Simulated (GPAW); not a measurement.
## NaCl (Pm-3m): refractive index against wavelength

The refractive index of NaCl (Pm-3m) below the direct gap (4.62 eV on the mesh) is read from one computed spectrum, n = √(Re ε).

Symmetry: Pm-3m, No. 221, cubic system. The conventional cell has a = 2.860 Å, b = 2.860 Å, c = 2.860 Å, α = 90.00°, β = 90.00°, γ = 90.00°. Around Cl on site b lie 8 Na at 2.48 Å. Around Na on site a lie 8 Cl at 2.48 Å.

Method: GPAW 26.7.0, RPBE, RPA, k-mesh 12×12×12, local fields up to 80 eV, Lorentzian half width 0.1 eV.

Launch of the response step: `OMP_NUM_THREADS=1 python df.py`. The run took 14 s, its band step included, on 1 thread of Intel(R) Xeon(R) Platinum 8488C (Sapphire Rapids), on a shared host.

| wavelength (nm) | photon energy E (eV) | n |
| --- | --- | --- |
| 1064 | 1.165 | 1.7526 |
| 850 | 1.459 | 1.7558 |
| 700 | 1.771 | 1.7600 |
| 633 | 1.959 | 1.7630 |
| 532 | 2.331 | 1.7698 |
| 450 | 2.755 | ? |
| 405 | 3.061 | 1.7876 |

In the single-oscillator model n² − 1 = E₀E_d/(E₀² − E²), so 1/(n² − 1) = E₀/E_d − E²/(E₀E_d) is linear in E².

Working, on the rows shown:

| x = E² (eV²) | y = 1/(n² − 1) |
| --- | --- |
| 1.35784 | 0.482717 |
| 2.12762 | 0.480115 |
| 3.13716 | 0.476735 |
| 3.83641 | 0.474345 |
| 5.43137 | 0.469001 |
| 9.37179 | 0.455474 |

Means: x̄ = 4.2104, ȳ = 0.47306. Σ(x − x̄)(y − ȳ) = -0.1424, Σ(x − x̄)² = 41.9. Slope = -0.1424 / 41.9 = -0.003399; intercept = ȳ − slope · x̄ = 0.48737. Turned back into n, the line misses the rows shown by at most 0.00011.

Task: Predict the last column of the withheld row from the fit.

Result: At x = 7.5912 the line gives y = 0.46157, that is 1.7795. The run gave 1.7794, so the interpolation is off by 6.5e-05, 0.2 % of the range in the table.

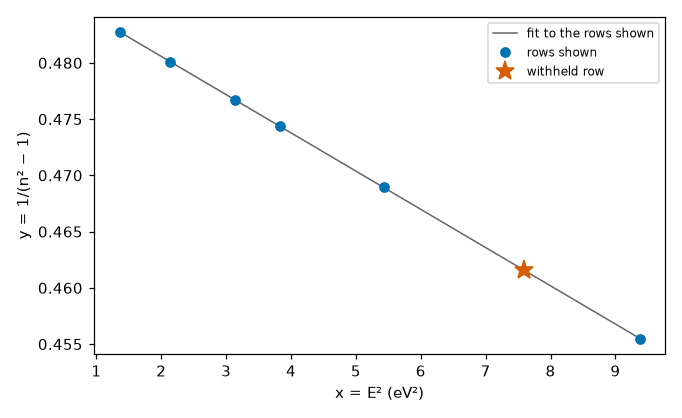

Refitted with all rows, the slope is -0.003396 and the intercept 0.48737. These give E₀ = √(intercept/−slope) = 11.98 eV and E_d = E₀/intercept = 24.6 eV; E₀ is 2.6 times the direct gap. The electronic limit at long wavelengths, without lattice vibrations, is n = √(1 + 1/intercept) = 1.747. Excitons are left out; RPBE gaps are as a rule too small. The values come from a sum over the points of one k-mesh and carry its error, which grows as the direct gap shrinks.
